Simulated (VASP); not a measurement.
# Band structure of CdTe, by element

CdTe, cubic, space group F4̄3m (No. 216), with a = 6.552 Å. Calculated in VASP with the TB-mBJ functional (5 × 5 × 5 k-points). The size of the dots shows how much of each state lies on each element, as shares of the weight projected on atoms.

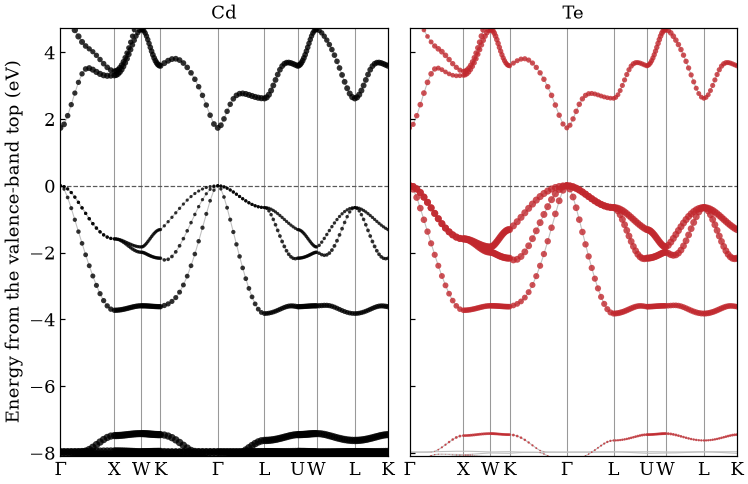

At the valence-band top, at Γ, 84 % of the weight lies on Te and 16 % on Cd. At the conduction-band bottom, at Γ, 58 % of the weight lies on Cd and 42 % on Te. Both band edges lie at Γ on this path. The smallest gap on the path, 1.73 eV, is a vertical one to within 0.01 eV. Spin–orbit coupling is left out; with Te in the crystal it would split and shift some of these bands, gaps included.

Run time: 2.7 min on 2 MPI ranks of AMD EPYC 7R43 (Zen 3), shared host (VASP, SCF and bands, TB-mBJ, CdTe, 2 atoms, k-mesh 5×5×5, cutoff 400 eV).
